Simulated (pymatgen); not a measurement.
# CsH: X-ray and neutron lines compared

CsH (space group Fm3̄m, No. 225); a = 6.376 Å. Both patterns were computed from this one structure by kinematic theory, for Co Kα₁ radiation (1.7890 Å) and neutrons of 1.909 Å (nuclear scattering alone). The axis Q = 4π sin θ/λ doesn’t depend on the wavelength, so lines of the same planes stand at the same place.

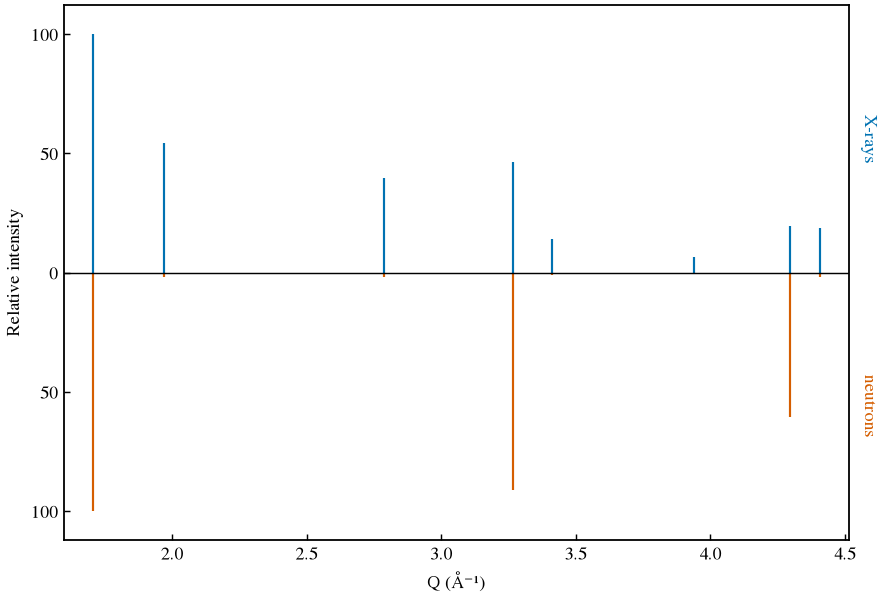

(111), at d = 3.681 Å, is the strongest line with both in the range shown. (311) goes from 46 % with X-rays to 91 % with neutrons. (200) goes from 54 % with X-rays to 2 % with neutrons. X-rays scatter from electrons, so Cs with 55 of them outweighs H with 1, and the atoms' scattering falls off towards high Q. Neutrons scatter from nuclei, without such a fall-off, and with scattering lengths that have nothing to do with the number of electrons: 5.4 fm for Cs and −3.7 fm for H. The negative sign of H means a phase opposite to that of the other nuclei. Both patterns are scaled to their strongest line in the range shown; lines under about 0.5 % are missing.

Run times and hardware (pymatgen, CsH), all on 1 thread of Arm Neoverse V2, shared host:

| run | wall time |
| --- | --- |
| X-ray powder pattern | 1.4 s |
| neutron powder pattern | 1.3 s |
